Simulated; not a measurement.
**Run report: Si2H3SF, molecular dynamics (part 1 of 2)**

- system: Si2H3SF, SMILES F[SiH]1[SiH2]S1
- method: RKS r2SCAN-d3bj/6-31G*

The geometry comes from this level: PBE0-D4/def2-TZVP. Figures and captions count atoms from 1; the log counts them from 0 in places.

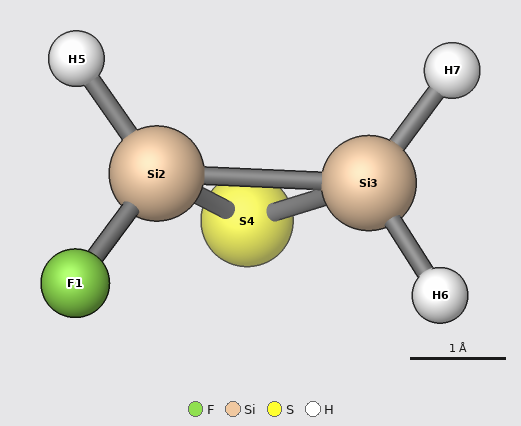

Figure 1. The starting structure (ball-and-stick view, seen at a tilt; atoms are numbered from 1 in the order of the input). Bond lengths as drawn: F–Si 1.60 Å, H–Si 1.48 Å, Si–Si 2.24 Å and S–Si 2.12 to 2.17 Å.

Input file:
```yaml
crystal:
  periodic: [false, false, false]
  atoms:
    - {symbol: F, position_ang: [-2.321868, 0.289562, 0.255807]}
    - {symbol: Si, position_ang: [-0.916891, 0.319915, -0.498824]}
    - {symbol: Si, position_ang: [1.000836, -0.112529, 0.567285]}
    - {symbol: S, position_ang: [0.051808, -1.545576, -0.764186]}
    - {symbol: H, position_ang: [-1.104910, 1.141498, -1.710147]}
    - {symbol: H, position_ang: [1.023429, -0.526350, 1.989458]}
    - {symbol: H, position_ang: [2.328796, 0.365479, 0.114808]}
basis:
  gaussian: {orbitals: "6-31G*"}
hamiltonian: {xc: {name: r2SCAN}, dispersion: d3bj}
md: {timestep: 1 fs, n_steps: 30, ensemble: nvt_langevin, temperature: 1500, initial_velocities: maxwell_boltzmann, friction: 0.01, seed: 123}
```

Launched with:
```bash
dft run in.yaml --threads 2 --pin off --events-out ev --progress --plain --max-ram 4352MiB
```

Output:
```
Warning: the engine holds no damping parameters fitted to this dispersion correction and functional, so the run takes those fitted to r2scan beside the three-body term, which d3bj leaves out (hamiltonian.dispersion, under Limitations)
Functional definition: r2SCAN
  name "r2SCAN"
  cite "Furness, Kaplan, Ning, Perdew & Sun, J. Phys. Chem. Lett. 11, 8208 (2020) doi:10.1021/acs.jpclett.0c02405"
  cite "Furness, Kaplan, Ning, Perdew & Sun, J. Phys. Chem. Lett. 11, 9248 (2020) doi:10.1021/acs.jpclett.0c03077"
  parent r2scan
  parameter k0 = 0.174
  parameter k1 = 0.065
  parameter a1 = 4.9479
  exchange = r2scan_x(k0 = k0, k1 = k1, a1 = a1)
  correlation = r2scan_c
878 factors; their error is unknown
mean field evaluation 1: about -29352.1985 eV, gradient 2.9e1 eV
mean field evaluation 2: about -29350.1996 eV, gradient 4.7e1 eV
mean field evaluation 4: about -29353.8303 eV, gradient 1.4e0 eV
mean field evaluation 8: about -29353.8342 eV, gradient 2.3e-2 eV
mean field evaluation 16: about -29353.7487 eV, gradient 1.4e-5 eV
mean field -29353.74867323 eV, -1078.7303670559 hartree, gradient 1.4e-5 eV, S^2 0.000000; 0 other end points of the search recorded, 0 dependent functions left out
the calculation of the forces begins
reference -29353.74868400 eV, -1078.7303674515 hartree; 28, 28 occupied and 50, 50 virtual orbitals, 878 factors
md step     0: t =     0.00 fs  T =  1285.7 K  F+E_penalty+E_count = -29353.79831267 eV  E_kin = 1.163340 eV  (28 SCF iters)
these checks for a lower state are left out or cut short: starts, cluster_reference, orbital_swaps, neighbouring_geometries, increment
878 factors; their error is unknown
mean field -29353.67881266 eV, -1078.7277997270 hartree, gradient 1.0e-5 eV, S^2 0.000000; 0 other end points of the search recorded, 0 dependent functions left out
the calculation of the forces begins
reference -29353.67882344 eV, -1078.7278001234 hartree; 28, 28 occupied and 50, 50 virtual orbitals, 878 factors
md step     1: t =     1.00 fs  T =  1117.3 K  F+E_penalty+E_count = -29353.72841649 eV  E_kin = 1.010969 eV  (30 SCF iters, 3 dispersion substeps)
[... from here on the SCF iterations and repeated set-up lines of each step are left out, up to the last step ...]
md step     2: t =     2.00 fs  T =   899.9 K  F+E_penalty+E_count = -29353.57571376 eV  E_kin = 0.814233 eV  (31 SCF iters, 3 dispersion substeps)
md step     3: t =     3.00 fs  T =   815.1 K  F+E_penalty+E_count = -29353.42268994 eV  E_kin = 0.737544 eV  (30 SCF iters, 3 dispersion substeps)
md step     4: t =     4.00 fs  T =   737.2 K  F+E_penalty+E_count = -29353.33578629 eV  E_kin = 0.667037 eV  (31 SCF iters, 3 dispersion substeps)
md step     5: t =     5.00 fs  T =   824.6 K  F+E_penalty+E_count = -29353.30975930 eV  E_kin = 0.746155 eV  (31 SCF iters, 3 dispersion substeps)
md step     6: t =     6.00 fs  T =   782.7 K  F+E_penalty+E_count = -29353.26909157 eV  E_kin = 0.708185 eV  (30 SCF iters, 3 dispersion substeps)
md step     7: t =     7.00 fs  T =   636.0 K  F+E_penalty+E_count = -29353.20823009 eV  E_kin = 0.575459 eV  (31 SCF iters, 3 dispersion substeps)
md step     8: t =     8.00 fs  T =   565.3 K  F+E_penalty+E_count = -29353.13917696 eV  E_kin = 0.511540 eV  (31 SCF iters, 3 dispersion substeps)
md step     9: t =     9.00 fs  T =   473.9 K  F+E_penalty+E_count = -29353.08435878 eV  E_kin = 0.428839 eV  (31 SCF iters, 3 dispersion substeps)
md step    10: t =    10.00 fs  T =   411.4 K  F+E_penalty+E_count = -29353.05893662 eV  E_kin = 0.372288 eV  (30 SCF iters, 3 dispersion substeps)
md step    11: t =    11.00 fs  T =   461.9 K  F+E_penalty+E_count = -29353.07035901 eV  E_kin = 0.417910 eV  (31 SCF iters, 3 dispersion substeps)
md step    12: t =    12.00 fs  T =   569.6 K  F+E_penalty+E_count = -29353.11251870 eV  E_kin = 0.515369 eV  (31 SCF iters, 3 dispersion substeps)
md step    13: t =    13.00 fs  T =   675.4 K  F+E_penalty+E_count = -29353.18965680 eV  E_kin = 0.611119 eV  (30 SCF iters, 3 dispersion substeps)
md step    14: t =    14.00 fs  T =   718.8 K  F+E_penalty+E_count = -29353.30176719 eV  E_kin = 0.650414 eV  (31 SCF iters, 3 dispersion substeps)
md step    15: t =    15.00 fs  T =   797.5 K  F+E_penalty+E_count = -29353.40479681 eV  E_kin = 0.721585 eV  (31 SCF iters, 3 dispersion substeps)
md step    16: t =    16.00 fs  T =   826.7 K  F+E_penalty+E_count = -29353.42389660 eV  E_kin = 0.748002 eV  (31 SCF iters, 3 dispersion substeps)
md step    17: t =    17.00 fs  T =   825.5 K  F+E_penalty+E_count = -29353.36816701 eV  E_kin = 0.746944 eV  (31 SCF iters, 3 dispersion substeps)
md step    18: t =    18.00 fs  T =   861.3 K  F+E_penalty+E_count = -29353.32418019 eV  E_kin = 0.779348 eV  (29 SCF iters, 3 dispersion substeps)
md step    19: t =    19.00 fs  T =   963.3 K  F+E_penalty+E_count = -29353.32335354 eV  E_kin = 0.871572 eV  (31 SCF iters, 3 dispersion substeps)
md step    20: t =    20.00 fs  T =   885.2 K  F+E_penalty+E_count = -29353.32641245 eV  E_kin = 0.800962 eV  (31 SCF iters, 3 dispersion substeps)
md step    21: t =    21.00 fs  T =   823.3 K  F+E_penalty+E_count = -29353.29501002 eV  E_kin = 0.744957 eV  (31 SCF iters, 3 dispersion substeps)
md step    22: t =    22.00 fs  T =   747.6 K  F+E_penalty+E_count = -29353.22622547 eV  E_kin = 0.676465 eV  (31 SCF iters, 3 dispersion substeps)
md step    23: t =    23.00 fs  T =   676.3 K  F+E_penalty+E_count = -29353.15902678 eV  E_kin = 0.611922 eV  (32 SCF iters, 3 dispersion substeps)
md step    24: t =    24.00 fs  T =   605.3 K  F+E_penalty+E_count = -29353.12993960 eV  E_kin = 0.547722 eV  (32 SCF iters, 3 dispersion substeps)
md step    25: t =    25.00 fs  T =   626.2 K  F+E_penalty+E_count = -29353.12260445 eV  E_kin = 0.566642 eV  (32 SCF iters, 3 dispersion substeps)
md step    26: t =    26.00 fs  T =   698.6 K  F+E_penalty+E_count = -29353.10538184 eV  E_kin = 0.632093 eV  (31 SCF iters, 3 dispersion substeps)
md step    27: t =    27.00 fs  T =   713.2 K  F+E_penalty+E_count = -29353.07776927 eV  E_kin = 0.645334 eV  (31 SCF iters, 3 dispersion substeps)
md step    28: t =    28.00 fs  T =   857.2 K  F+E_penalty+E_count = -29353.08538469 eV  E_kin = 0.775640 eV  (31 SCF iters, 3 dispersion substeps)
md step    29: t =    29.00 fs  T =   941.1 K  F+E_penalty+E_count = -29353.13142301 eV  E_kin = 0.851570 eV  (31 SCF iters, 3 dispersion substeps)
these checks for a lower state are left out or cut short: starts, cluster_reference, orbital_swaps, neighbouring_geometries, increment
878 factors; their error is unknown
mean field -29353.07685358 eV, -1078.7056781388 hartree, gradient 1.0e-5 eV, S^2 0.000000; 0 other end points of the search recorded, 0 dependent functions left out
the calculation of the forces begins
reference -29353.07686447 eV, -1078.7056785391 hartree; 28, 28 occupied and 50, 50 virtual orbitals, 878 factors
878 factors; their error is unknown
mean field evaluation 256: about -29353.0769 eV, gradient 2.2e-2 eV
mean field -29353.07685358 eV, -1078.7056781388 hartree, gradient 1.0e-5 eV, S^2 0.000000; 1 other end points of the search recorded, 0 dependent functions left out
the calculation of the forces begins
reference -29353.07686447 eV, -1078.7056785391 hartree; 28, 28 occupied and 50, 50 virtual orbitals, 878 factors
md step    30: t =    30.00 fs  T =  1030.7 K  F+E_penalty+E_count = -29353.12673994 eV  E_kin = 0.932561 eV  (29 SCF iters, 3 dispersion substeps)
```

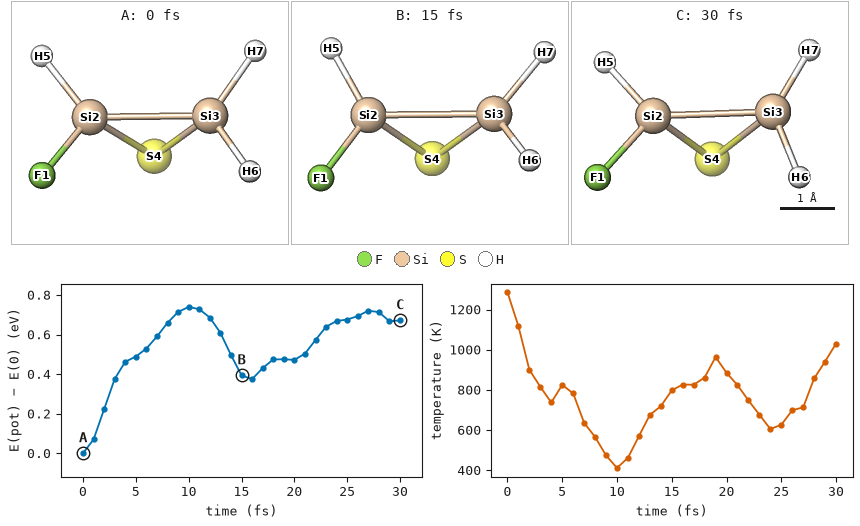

Figure 2. Frames of the molecular dynamics (ball-and-stick, seen at a tilt) above the curves, on which the letters mark them. The trajectory kept here has 31 frames over 30 fs. The temperature starts at 1286 K, ranges from 411 to 1286 K and averages 805 K over the second half. The potential energy ends 0.672 eV above its first value. After an unweighted best fit of the last frame on the first, the root-mean-square displacement is 0.13 Å.

```
Total energy: -29353.12675083 eV, -1078.7075118290 hartree
Atom 0 at    -2.398955     0.363396     0.269913 Å, force     1.723939     0.258581    -0.125709 eV/Å
Atom 1 at    -0.848789     0.402524    -0.360948 Å, force    -2.121610    -2.149354     0.617703 eV/Å
Atom 2 at     1.047961    -0.201852     0.637372 Å, force    -2.538401    -1.333251    -0.953226 eV/Å
Atom 3 at    -0.117294    -1.600832    -0.829351 Å, force     0.469550     1.651601     0.987249 eV/Å
Atom 4 at    -1.031869     1.129829    -1.550362 Å, force     0.079525     1.216201    -1.271419 eV/Å
Atom 5 at     0.749148    -0.828033     1.906279 Å, force     0.617101    -0.065852     0.899526 eV/Å
Atom 6 at     2.271969     0.087971     0.012052 Å, force     1.769896     0.422074    -0.154123 eV/Å
Dipole moment:     0.543079     0.496022     0.278778 e Å
```

Trajectory as extended XYZ (Å, eV, eV/Å), 28 of the 31 frames kept, from step=0 to step=30:
```
7
Properties=species:S:1:pos:R:3:forces:R:3 step=0 time_fs=0.0 energy=-29353.79831 temperature=1285.7
F    -2.3219    0.2896    0.2558   -0.5347   0.0084   0.3085
Si   -0.9169    0.3199   -0.4988    0.3608   0.0818  -0.2037
Si    1.0008   -0.1125    0.5673    0.0565   0.1081   0.0942
S     0.0518   -1.5456   -0.7642    0.0171  -0.2665  -0.1533
H    -1.1049    1.1415   -1.7101    0.0276   0.0578  -0.0923
H     1.0234   -0.5263    1.9895    0.0033  -0.0178   0.0751
H     2.3288    0.3655    0.1148    0.0694   0.0281  -0.0284
7
Properties=species:S:1:pos:R:3:forces:R:3 step=1 time_fs=1.0 energy=-29353.72842 temperature=1117.3
F    -2.3188    0.2909    0.2574   -0.6093   0.0752   0.2382
Si   -0.9206    0.3266   -0.5043    0.8294  -0.5104   0.6215
Si    1.0061   -0.1167    0.5656   -0.4357  -0.2394   1.1854
S     0.0451   -1.5482   -0.7632    0.0798  -0.2057  -0.0817
H    -1.0427    1.1210   -1.6926   -0.2014   0.5435  -0.7697
H     1.0822   -0.5076    2.0535   -0.2010   0.1401  -0.8412
H     2.3242    0.3543    0.1700    0.5381   0.1968  -0.3525
7
Properties=species:S:1:pos:R:3:forces:R:3 step=2 time_fs=2.0 energy=-29353.57571 temperature=899.9
F    -2.3158    0.2911    0.2599   -0.6290   0.1435   0.1428
Si   -0.9227    0.3333   -0.5095    1.1500  -1.0268   1.3515
Si    1.0116   -0.1202    0.5646   -0.8092  -0.4409   1.8562
S     0.0385   -1.5510   -0.7638    0.1478  -0.1297  -0.0021
H    -0.9846    1.1065   -1.6818   -0.3576   0.9515  -1.3435
H     1.1361   -0.4859    2.1049   -0.4036   0.1793  -1.4031
H     2.3244    0.3474    0.2190    0.9017   0.3231  -0.6018
7
Properties=species:S:1:pos:R:3:forces:R:3 step=3 time_fs=3.0 energy=-29353.42269 temperature=815.1
F    -2.3125    0.2913    0.2612   -0.6094   0.2073   0.0404
Si   -0.9226    0.3406   -0.5149    1.3441  -1.3139   1.7609
Si    1.0179   -0.1235    0.5638   -1.0232  -0.5136   2.2345
S     0.0313   -1.5538   -0.7646    0.2199  -0.0530   0.0654
H    -0.9329    1.1054   -1.6803   -0.4431   1.1387  -1.5992
H     1.1781   -0.4637    2.1435   -0.5740   0.1546  -1.7286
H     2.3336    0.3442    0.2681    1.0856   0.3799  -0.7734
7
Properties=species:S:1:pos:R:3:forces:R:3 step=4 time_fs=4.0 energy=-29353.33579 temperature=737.2
F    -2.3096    0.2920    0.2619   -0.5705   0.2609  -0.0564
Si   -0.9215    0.3475   -0.5195    1.4830  -1.2451   1.6439
Si    1.0244   -0.1267    0.5630   -0.9144  -0.4229   2.3668
S     0.0241   -1.5566   -0.7654    0.2844   0.0207   0.1166
H    -0.8874    1.1227   -1.6917   -0.5003   0.9799  -1.3406
H     1.2105   -0.4417    2.1668   -0.7127   0.0903  -1.8734
H     2.3571    0.3462    0.3170    0.9305   0.3162  -0.8569
7
Properties=species:S:1:pos:R:3:forces:R:3 step=6 time_fs=6.0 energy=-29353.26909 temperature=782.7
F    -2.3071    0.2927    0.2636   -0.4364   0.3491  -0.2274
Si   -0.9177    0.3609   -0.5232    1.7172  -0.4321   0.3734
Si    1.0374   -0.1321    0.5620    0.0263   0.0692   2.1338
S     0.0067   -1.5638   -0.7695    0.4065   0.2115   0.2393
H    -0.8128    1.1914   -1.7550   -0.6701  -0.0142   0.1510
H     1.2477   -0.3963    2.1676   -0.8807  -0.0970  -1.7870
H     2.4387    0.3687    0.3945   -0.1628  -0.0867  -0.8831
7
Properties=species:S:1:pos:R:3:forces:R:3 step=7 time_fs=7.0 energy=-29353.20823 temperature=636.0
F    -2.3067    0.2938    0.2643   -0.4263   0.3808  -0.2557
Si   -0.9169    0.3683   -0.5219    1.8820  -0.1316  -0.1733
Si    1.0436   -0.1344    0.5635    0.3396   0.2848   1.8382
S    -0.0030   -1.5670   -0.7713    0.4578   0.3233   0.3102
H    -0.7880    1.2230   -1.7895   -0.7515  -0.4117   0.7446
H     1.2569   -0.3755    2.1462   -0.9254  -0.2094  -1.5409
H     2.4751    0.3787    0.4247   -0.5760  -0.2362  -0.9232
7
Properties=species:S:1:pos:R:3:forces:R:3 step=8 time_fs=8.0 energy=-29353.13918 temperature=565.3
F    -2.3079    0.2956    0.2646   -0.3832   0.4062  -0.2870
Si   -0.9153    0.3750   -0.5192    1.9707   0.0485  -0.5455
Si    1.0489   -0.1362    0.5661    0.5406   0.4636   1.4109
S    -0.0117   -1.5705   -0.7725    0.4985   0.4379   0.3855
H    -0.7684    1.2495   -1.8169   -0.8116  -0.6828   1.1501
H     1.2630   -0.3524    2.1149   -0.9503  -0.3398  -1.1402
H     2.5056    0.3833    0.4484   -0.8647  -0.3336  -0.9737
```

Run time: the run behind this (7 atoms in its input) took 71 s (wall time) on 2 threads of Arm Neoverse V2. The host was shared with other jobs. The program was a development build.
